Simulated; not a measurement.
## The substitutional impurity W_Al in AlN (P6_3mc) at charge 0

How does the lattice of AlN (P6_3mc) respond to W_Al at charge 0, and which states lie at the filling edge? The model is a cell of 72 host atoms with 1 Al taken out and 1 W put in.

Method: plane-wave PAW DFT, r2SCAN; relaxation and single points of a defect supercell.

## (1) Starting point

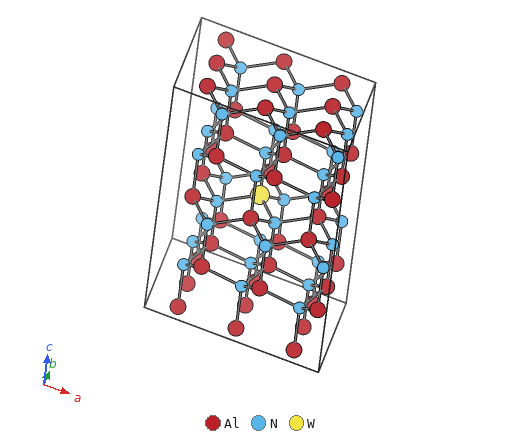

Start, viewed from a free direction; aluminium red, nitrogen blue, tungsten yellow. Some periodic images of atoms are drawn too.

The cell holds 72 atoms: 35 Al, 36 N and 1 W. Cell: a = 9.320 Å, b = 9.320 Å, c = 9.956 Å, α = 90.0°, β = 90.0°, γ = 120.0°. It derives from AlN (space group P6_3mc). Nearest the centre at fractional (0.444, 0.556, 0.500): W34 at 0.00 Å, N11 at 1.89 Å, N43 at 1.89 Å, N35 at 1.89 Å, N40 at 1.90 Å, Al9 at 3.07 Å, Al13 at 3.07 Å, Al41 at 3.07 Å.

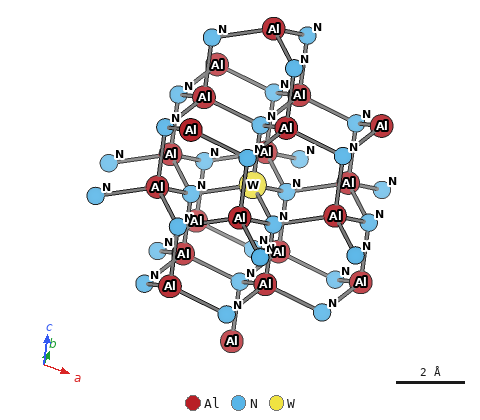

The atoms within 5 Å of the centre.

As a file:

```xyz
72
Lattice="9.3196 0.0000 0.0000 -4.6598 8.0710 0.0000 0.0000 0.0000 9.9565" Properties=species:S:1:pos:R:3 pbc="T T T"
Al    1.5533    0.8968    2.4852
Al    0.0000    1.7936    4.9743
N     1.5533    0.8968    4.3848
N     0.0000    1.7936    1.8957
Al    1.5533    0.8968    7.4634
Al    0.0000    1.7936    9.9525
N     1.5533    0.8968    9.3631
N     0.0000    1.7936    6.8739
Al    0.0000    3.5871    2.4852
Al   -1.5533    4.4839    4.9743
N     0.0000    3.5871    4.3848
N    -1.5533    4.4839    1.8957
Al    0.0000    3.5871    7.4634
Al   -1.5533    4.4839    9.9525
N     0.0000    3.5871    9.3631
N    -1.5533    4.4839    6.8739
Al   -1.5533    6.2774    2.4852
Al   -3.1065    7.1742    4.9743
N    -1.5533    6.2774    4.3848
N    -3.1065    7.1742    1.8957
Al   -1.5533    6.2774    7.4634
Al   -3.1065    7.1742    9.9525
N    -1.5533    6.2774    9.3631
N    -3.1065    7.1742    6.8739
Al    4.6598    0.8968    2.4852
Al    3.1065    1.7936    4.9743
N     4.6598    0.8968    4.3848
N     3.1065    1.7936    1.8957
Al    4.6598    0.8968    7.4634
Al    3.1065    1.7936    9.9525
N     4.6598    0.8968    9.3631
N     3.1065    1.7936    6.8739
Al    3.1065    3.5871    2.4852
W     1.5533    4.4839    4.9743
N     3.1065    3.5871    4.3848
N     1.5533    4.4839    1.8957
Al    3.1065    3.5871    7.4634
Al    1.5533    4.4839    9.9525
N     3.1065    3.5871    9.3631
N     1.5533    4.4839    6.8739
Al    1.5533    6.2774    2.4852
Al    0.0000    7.1742    4.9743
N     1.5533    6.2774    4.3848
N     0.0000    7.1742    1.8957
Al    1.5533    6.2774    7.4634
Al    0.0000    7.1742    9.9525
N     1.5533    6.2774    9.3631
N     0.0000    7.1742    6.8739
Al    7.7663    0.8968    2.4852
Al    6.2130    1.7936    4.9743
N     7.7663    0.8968    4.3848
N     6.2130    1.7936    1.8957
Al    7.7663    0.8968    7.4634
Al    6.2130    1.7936    9.9525
N     7.7663    0.8968    9.3631
N     6.2130    1.7936    6.8739
Al    6.2130    3.5871    2.4852
Al    4.6598    4.4839    4.9743
N     6.2130    3.5871    4.3848
N     4.6598    4.4839    1.8957
Al    6.2130    3.5871    7.4634
Al    4.6598    4.4839    9.9525
N     6.2130    3.5871    9.3631
N     4.6598    4.4839    6.8739
Al    4.6598    6.2774    2.4852
Al    3.1065    7.1742    4.9743
N     4.6598    6.2774    4.3848
N     3.1065    7.1742    1.8957
Al    4.6598    6.2774    7.4634
Al    3.1065    7.1742    9.9525
N     4.6598    6.2774    9.3631
N     3.1065    7.1742    6.8739
```

Known beforehand: the electronic dielectric constant, (4.49, 4.49, 4.72), and the static one, (8.15, 8.15, 9.65), computed on the host (DFPT, PBEsol, on the r2SCAN cell), and a cell off the functional's own equilibrium shifts the ionic part.

The cell's shortest repeat is 9.3 Å.

The total moment is held at 1 μB.

## (2) Relaxation, r2SCAN

Random displacements of about 0.05 Å break the site symmetry at the start, so that the relaxation can reach a distorted minimum if there is one. Forces are taken at one point at (¼, ¼, ¼). The electron count is odd, so at least one spin is unpaired; this run locks the moment at 1 μB.

The input, q0_M1.relax/input.yaml:

```yaml
crystal:
  lattice:
    - [9.31956554, 9.0e-08, 0.0]
    - [-4.65978284, 8.07098046, 0.0]
    - [0.0, 0.0, 9.95647772]
  atoms:
    - { symbol: Al, position: [0.22222222, 0.11111111, 0.24960167] }
    - { symbol: Al, position: [0.11111111, 0.22222222, 0.49960167] }
    - { symbol: "N", position: [0.22222222, 0.11111111, 0.44039833] }
    - { symbol: "N", position: [0.11111111, 0.22222222, 0.19039833] }
    - { symbol: Al, position: [0.22222222, 0.11111111, 0.74960167] }
    - { symbol: Al, position: [0.11111111, 0.22222222, 0.99960167] }
    - { symbol: "N", position: [0.22222222, 0.11111111, 0.94039833] }
    - { symbol: "N", position: [0.11111111, 0.22222222, 0.69039833] }
    - { symbol: Al, position: [0.22222222, 0.44444444, 0.24960167] }
    - { symbol: Al, position: [0.11111111, 0.55555556, 0.49960167] }
    - { symbol: "N", position: [0.22222222, 0.44444444, 0.44039833] }
    - { symbol: "N", position: [0.11111111, 0.55555556, 0.19039833] }
    - { symbol: Al, position: [0.22222222, 0.44444444, 0.74960167] }
    - { symbol: Al, position: [0.11111111, 0.55555556, 0.99960167] }
    - { symbol: "N", position: [0.22222222, 0.44444444, 0.94039833] }
    - { symbol: "N", position: [0.11111111, 0.55555556, 0.69039833] }
    - { symbol: Al, position: [0.22222222, 0.77777778, 0.24960167] }
    - { symbol: Al, position: [0.11111111, 0.88888889, 0.49960167] }
    - { symbol: "N", position: [0.22222222, 0.77777778, 0.44039833] }
    - { symbol: "N", position: [0.11111111, 0.88888889, 0.19039833] }
    - { symbol: Al, position: [0.22222222, 0.77777778, 0.74960167] }
    - { symbol: Al, position: [0.11111111, 0.88888889, 0.99960167] }
    - { symbol: "N", position: [0.22222222, 0.77777778, 0.94039833] }
    - { symbol: "N", position: [0.11111111, 0.88888889, 0.69039833] }
    - { symbol: Al, position: [0.55555556, 0.11111111, 0.24960167] }
    - { symbol: Al, position: [0.44444444, 0.22222222, 0.49960167] }
    - { symbol: "N", position: [0.55555556, 0.11111111, 0.44039833] }
    - { symbol: "N", position: [0.44444444, 0.22222222, 0.19039833] }
    - { symbol: Al, position: [0.55555556, 0.11111111, 0.74960167] }
    - { symbol: Al, position: [0.44444444, 0.22222222, 0.99960167] }
    - { symbol: "N", position: [0.55555556, 0.11111111, 0.94039833] }
    - { symbol: "N", position: [0.44444444, 0.22222222, 0.69039833] }
    - { symbol: Al, position: [0.55555556, 0.44444444, 0.24960167] }
    - { symbol: W, position: [0.44444444, 0.55555556, 0.49960167], spin: 1.0 }
    - { symbol: "N", position: [0.55555556, 0.44444444, 0.44039833] }
    - { symbol: "N", position: [0.44444444, 0.55555556, 0.19039833] }
    - { symbol: Al, position: [0.55555556, 0.44444444, 0.74960167] }
    - { symbol: Al, position: [0.44444444, 0.55555556, 0.99960167] }
    - { symbol: "N", position: [0.55555556, 0.44444444, 0.94039833] }
    - { symbol: "N", position: [0.44444444, 0.55555556, 0.69039833] }
    - { symbol: Al, position: [0.55555556, 0.77777778, 0.24960167] }
    - { symbol: Al, position: [0.44444444, 0.88888889, 0.49960167] }
    - { symbol: "N", position: [0.55555556, 0.77777778, 0.44039833] }
    - { symbol: "N", position: [0.44444444, 0.88888889, 0.19039833] }
    - { symbol: Al, position: [0.55555556, 0.77777778, 0.74960167] }
    - { symbol: Al, position: [0.44444444, 0.88888889, 0.99960167] }
    - { symbol: "N", position: [0.55555556, 0.77777778, 0.94039833] }
    - { symbol: "N", position: [0.44444444, 0.88888889, 0.69039833] }
    - { symbol: Al, position: [0.88888889, 0.11111111, 0.24960167] }
    - { symbol: Al, position: [0.77777778, 0.22222222, 0.49960167] }
    - { symbol: "N", position: [0.88888889, 0.11111111, 0.44039833] }
    - { symbol: "N", position: [0.77777778, 0.22222222, 0.19039833] }
    - { symbol: Al, position: [0.88888889, 0.11111111, 0.74960167] }
    - { symbol: Al, position: [0.77777778, 0.22222222, 0.99960167] }
    - { symbol: "N", position: [0.88888889, 0.11111111, 0.94039833] }
    - { symbol: "N", position: [0.77777778, 0.22222222, 0.69039833] }
    - { symbol: Al, position: [0.88888889, 0.44444444, 0.24960167] }
    - { symbol: Al, position: [0.77777778, 0.55555556, 0.49960167] }
    - { symbol: "N", position: [0.88888889, 0.44444444, 0.44039833] }
    - { symbol: "N", position: [0.77777778, 0.55555556, 0.19039833] }
    - { symbol: Al, position: [0.88888889, 0.44444444, 0.74960167] }
    - { symbol: Al, position: [0.77777778, 0.55555556, 0.99960167] }
    - { symbol: "N", position: [0.88888889, 0.44444444, 0.94039833] }
    - { symbol: "N", position: [0.77777778, 0.55555556, 0.69039833] }
    - { symbol: Al, position: [0.88888889, 0.77777778, 0.24960167] }
    - { symbol: Al, position: [0.77777778, 0.88888889, 0.49960167] }
    - { symbol: "N", position: [0.88888889, 0.77777778, 0.44039833] }
    - { symbol: "N", position: [0.77777778, 0.88888889, 0.19039833] }
    - { symbol: Al, position: [0.88888889, 0.77777778, 0.74960167] }
    - { symbol: Al, position: [0.77777778, 0.88888889, 0.99960167] }
    - { symbol: "N", position: [0.88888889, 0.77777778, 0.94039833] }
    - { symbol: "N", position: [0.77777778, 0.88888889, 0.69039833] }
  host:
    repeats: [3, 3, 2]
    atoms:
      - { symbol: Al, position: [0.66666667, 0.33333333, 0.49920333] }
      - { symbol: Al, position: [0.33333333, 0.66666667, 0.99920333] }
      - { symbol: "N", position: [0.66666667, 0.33333333, 0.88079667] }
      - { symbol: "N", position: [0.33333333, 0.66666667, 0.38079667] }
basis:
  ecutwfc: 500
  xc_grid: 2
hamiltonian:
  xc: r2scan
  pseudopotentials: { kind: paw, paw: { folder: soft_1 } }
kpoints:
  mp_grid: { grid: [1, 1, 1], shift: [0.25, 0.25, 0.25] }
magnetization:
  spin_polarized: true
  initial_magnetization: 1
  spin_locking: { lock_magnetization: hard }
scf:
  occupations: { method: fixed }
  max_iter: 60
output:
  forces: true
  charged_corrections:
    epsilon: [4.49, 4.49, 4.72]
    static_epsilon: [8.15, 8.15, 9.65]
    defect_position: [0.444444, 0.555556, 0.499602]
relax:
  f_tol: 0.02
  max_steps: 80
  random_displacement: { amplitude: 0.05, seed: 3309 }
checkpoint:
  write: "../q0_M1.relax.run"
  compress: false
  write_wavefunctions: true
  write_every: 100000
```

Started as:

```sh
> dft run input.yaml --threads 8 --pin off --max-ram 15073MiB --backend cpu --events-out ev --progress --plain --runs-dir out
```

Numbers of over 12 decimals in the logs are rounded to 6 here.

Log:

```text
[... repeated set-up lines and file paths are left out, and long positions are rounded to six places ...]
Warning: This run holds its total moment fixed (magnetization.spin_locking.lock_magnetization: hard) and mixes its density by anderson or broyden (scf.mixing.algorithm, typed or taken by auto). [...]
Engine: dft, aarch64-unknown-linux-gnu
Pseudopotentials: kind: paw
Pseudopotential: Al, paw, valence charge 3, recommended cutoff 500 eV (meta_gga), soft_1/Al.paw
Pseudopotential: N, paw, valence charge 5, recommended cutoff 500 eV (meta_gga), soft_1/N.paw
Pseudopotential: W, paw, valence charge 14, recommended cutoff 500 eV (meta_gga), soft_1/W.paw
Functional definition: r2SCAN
  parameter k0 = 0.174
  parameter k1 = 0.065
  parameter a1 = 4.9479
  exchange = r2scan_x(k0 = k0, k1 = k1, a1 = a1)
  correlation = r2scan_c
Crystal: 72 atoms, lattice volume = 748.907 Å³
Basis set: ecut = 500 eV, 18913 PW (Γ), exchange–correlation on 144×144×150 points (8 copies of the dense FFT grid, shifted against one another)
Bands: 222, of which v1, the nominal top of the filled ones, is band 150 counted from 1 (149 counted from 0)
Symmetry: 1 space group operations
k-points: 1
Non-local potential: Al, projectors of the file, l = 0: 2, l = 1: 2, l = 2: 1
Non-local potential: N, projectors of the file, l = 0: 2, l = 1: 2, l = 2: 1
Non-local potential: W, projectors of the file, l = 0: 3, l = 1: 2, l = 2: 2, l = 3: 1
PAW form: soft (Blöchl's): semilocal exchange-correlation on the pseudo side does not see the compensation charge
PAW frozen core: Al, regenerated for the run's functional (the file was generated under x = pbe(κ = 0.804, μ = 0.219515), c = pbe(β = 0.066725))
PAW frozen core: N, regenerated for the run's functional (the file was generated under x = pbe(κ = 0.804, μ = 0.219515), c = pbe(β = 0.066725))
PAW frozen core: W, regenerated for the run's functional (the file was generated under x = pbe(κ = 0.804, μ = 0.219515), c = pbe(β = 0.066725))
PAW one-centre angular grid: Al, 302 points (default); XC on 160 Gauss nodes
PAW one-centre angular grid: N, 302 points (default); XC on 160 Gauss nodes
PAW one-centre angular grid: W, 590 points (default); XC on 160 Gauss nodes
Initial density: superposition of atomic densities (chi_scale 0.1, normalization cell, long waves kept (reshape's long-wave potential 0.05 eV rms))
Starting moments: Σ|m| = 1 μB on 1 of 72 sites
Initial wavefunctions: pseudopotential atomic-orbital guess
Functional: x = r2scan, c = r2scan; τ floored in thin density (d = 2e-4 eV/Å³)
SCF iter   1: F=—  HF=-43310.072531 eV  |F-HF|=—  |Δ(HF+E_count)|=         —  Δρ=6.79e-2 (↑6.79e-2 ↓6.76e-2)  dr2=1.67e2  dr2_τ=4.95e0  dr2_m=1.91e-1  M=1.000 μB ∫|m|=1.094 μB  β_m=1.20  ethr=3.10e-3  ⟨swp⟩=4.5  Hψ=1444  notcnv=0  defer=137
preconditioner: auto → Resta (q_TF=auto, 2.341 Å⁻¹)  ε∞=3.4  [insulator: Δε(μ)=0.040 eV  Ē_g=15.093 eV  n_scr=162 (ndim 8)  ℏωp=23.1 eV  f_vac=0.000  ε∞_Penn≈3.4]
spin=Collinear: Resta preconditioning applied to the charge; magnetization (m = ρ↑ − ρ↓) channel mixes plain (no charge-response kernel on spin).
SCF iter   2: F=—  HF=-43277.298013 eV  |F-HF|=—  |Δ(HF+E_count)|=    3.28e1  Δρ=3.52e-2 (↑3.52e-2 ↓3.52e-2)  dr2=4.53e1  dr2_τ=3.87e-1  dr2_m=1.43e-2  M=1.000 μB ∫|m|=1.302 μB  β_m=1.20  ethr=3.10e-3  ⟨swp⟩=3.0  Hψ=769  notcnv=0  defer=141  κ⁻¹=1.0e0(r=1)
SCF iter   3: F=—  HF=-43273.033722 eV  |F-HF|=—  |Δ(HF+E_count)|=    4.26e0  Δρ=1.77e-2 (↑1.77e-2 ↓1.76e-2)  dr2=5.79e0  dr2_τ=6.35e-2  dr2_m=2.20e-2  M=1.000 μB ∫|m|=1.775 μB  β_m=1.20  ethr=3.10e-3  ⟨swp⟩=3.0  Hψ=766  notcnv=0  defer=140  κ⁻¹=6.4e-2(r=2)
SCF iter   4: F=—  HF=-43273.778794 eV  |F-HF|=—  |Δ(HF+E_count)|=   7.45e-1  Δρ=1.20e-2 (↑1.18e-2 ↓1.20e-2)  dr2=2.19e0  dr2_τ=3.12e-2  dr2_m=9.25e-3  M=1.000 μB ∫|m|=2.062 μB  β_m=1.20  ethr=1.94e-3  ⟨swp⟩=2.0  Hψ=468  notcnv=0  defer=138  κ⁻¹=6.7e-3(r=3)
[...]
relax step  16: F+E_penalty+E_count = -43277.35458649 eV  Δ(F+E_penalty+E_count) = -4.339e-8 eV  max|allowed force component| = 1.356e-2 eV/Å  Δτ_max = 0.0000 Å  (4 SCF iters, accepted)
NSCF: frozen V_eff on 1 k-points
[...]
SCF 17 converged in 2 iterations: F = -43277.354586 eV  dr2 = 5.91e-9
NSCF: frozen V_eff on 1 k-points
[...]
SCF converged after 2 iterations
Stability not checked: this state was not tested for a lower state beside it, because the mixer in use, unlike msr1, does not test its closes by its own steps (another_mixer; see scf.mixing.algorithm and scf.lower_state_search)
Magnetization: 1.0000 μB (150.0000 up, 149.0000 down)
Absolute magnetization: 1.3566 μB (∫|ρ↑−ρ↓|, with the PAW one-centre terms)
Spin contamination: 0.0975 ħ² per cell (⟨S²⟩ above its minimum at these occupations)
Per-site moments (μB) at R_I (Å): [(9.343639323968367e-5, 0.777531), (0.0014278, 0.766158), (-0.000187492, 0.778349), [... 69 left out ...]
Free energy (F): -43277.354586 eV
Harris-Foulkes:  -43277.354586 eV  (|F-HF|=7.86e-10)
Internal energy: -43277.354586 eV  (E = F + TS)
E sigma→0 (E₀):  -43277.354586 eV
Fermi energy:    10.718108 (↑ 10.409797, ↓ 10.718108) eV
--- Per-component energies (eV) ---
  E_band       = 209.644010
  E_kinetic    = 6087.424530
  E_local      = -9081.729814  (includes V_loc(G=0)·N_el)
  E_nonlocal   = 1539.011125
  E_hartree    = 3473.157857
  E_xc         = -3682.728374
  E_vxc        = -4466.233280  (∫ρ·V_xc dr)
  E_paw        = -29913.368438  (= ΣΔE_a)
  E_vpaw       = -1053.466461  (= ΣTr[D̂ρ^β])
  E_aug_tail   = 0.000466  (compensation charges beyond the density's cutoff)
  E_vtau       = 238.321849  (kinetic-family band-sum trace: ∫τ·v_τ [+ j·A + Jᵃ·Aᵃ] dr)
  E_ewald      = -11695.365668
  E_core_change = -3.756270  (= ΣΔE_core)
  E_smearing   = -0.000000  (= −TS)
  E_closure    = 0.000000  (closes the sum)
  Σ components = -43277.354586   (vs F -43277.354586, Δ=0.00e0)
--- Forces (eV/Å), atoms counted from 1 ---
  atom   1  Al    -0.00007084    -0.00039658     0.00074168
  atom   2  Al    -0.00294853     0.00449832    -0.00070429
  [... 6 atoms left out ...]
  atom   9  Al     0.00036371     0.00171440     0.00671201
  [... 1 atom left out ...]
  atom  11  N     -0.00967952    -0.00803345    -0.00210646
  [... 1 atom left out ...]
  atom  13  Al    -0.00100949     0.00100558    -0.00043666
  [... 20 atoms left out ...]
  atom  34  W      0.00655333     0.01362556     0.00914079
  atom  35  N     -0.00198211    -0.00582668    -0.00138066
  [... 1 atom left out ...]
  atom  37  Al     0.00031731    -0.00020108     0.00390129
  [... 2 atoms left out ...]
  atom  40  N     -0.00010243     0.00007640    -0.00142200
  atom  41  Al     0.00099282    -0.00087177    -0.00190465
  [... 1 atom left out ...]
  atom  43  N     -0.00412907    -0.00691297     0.00259211
  [... 1 atom left out ...]
  atom  45  Al    -0.00202582     0.00030647     0.00385456
  [... 27 atoms left out ...]
  max |Σ_I F_I| component: 7.43e-2 eV/Å
--- Band table (eV) ---
  k-point 0 ↑: bands = ["-65.9871", "-30.2931", "-29.6233", "-29.5444", [... 214 left out ...] "18.0491", "18.1127", "18.1533", "18.2411"]
  k-point 0 ↓: bands = ["-65.6057", "-29.5415", "-29.4106", "-28.8538", [... 214 left out ...] "18.0565", "18.1236", "18.1644", "18.2577"]
--- Relaxed structure (16 steps of the walk, 13 accepted, 0 SCFs on fresh bases) ---
  F+E_penalty+E_count = -43277.35458649 eV   max|allowed force component| = 1.356e-2 eV/Å
  atoms:
    - { symbol: Al, position: [0.222808, 0.111966, 0.249900] }
    - { symbol: Al, position: [0.106429, 0.216397, 0.502885] }
    [... 6 atoms left out ...]
    - { symbol: Al, position: [0.214671, 0.441352, 0.245775] }
    [... 1 atom left out ...]
    - { symbol: N, position: [0.197003, 0.430064, 0.435293] }
    [... 1 atom left out ...]
    - { symbol: Al, position: [0.225474, 0.446604, 0.748531] }
    [... 20 atoms left out ...]
    - { symbol: W, position: [0.439728, 0.560092, 0.462368] }
    - { symbol: N, position: [0.566550, 0.434653, 0.439228] }
    [... 1 atom left out ...]
    - { symbol: Al, position: [0.554871, 0.445899, 0.747841] }
    [... 2 atoms left out ...]
    - { symbol: N, position: [0.445093, 0.555680, 0.686601] }
    - { symbol: Al, position: [0.559395, 0.786066, 0.246142] }
    [... 1 atom left out ...]
    - { symbol: N, position: [0.570938, 0.803699, 0.435476] }
    [... 1 atom left out ...]
    - { symbol: Al, position: [0.554211, 0.775353, 0.748405] }
    [... 27 atoms left out ...]
```

Elapsed: 4.7 min, on 8 threads of Arm Neoverse V1, shared host; peak memory 2.8 GiB; 36 min of CPU time.

[end of part 1 of 2]

[Logs are printed without paths, hosts, clocks, repeated set-up lines and the standing remarks that a program may print on its own settings, such as how far it seeks lower states.]

[Hosts, paths, dates, database ids (printed as entryN), source tags and the programs' standing remarks are cut or masked in the printed files.]

[A defect's name tells the site on which it was built; relaxed atoms can leave that site.]

[For some hosts the program warned that the k-mesh of the response run may be too coarse for force constants and the static dielectric constant; such warnings are not shown here.]
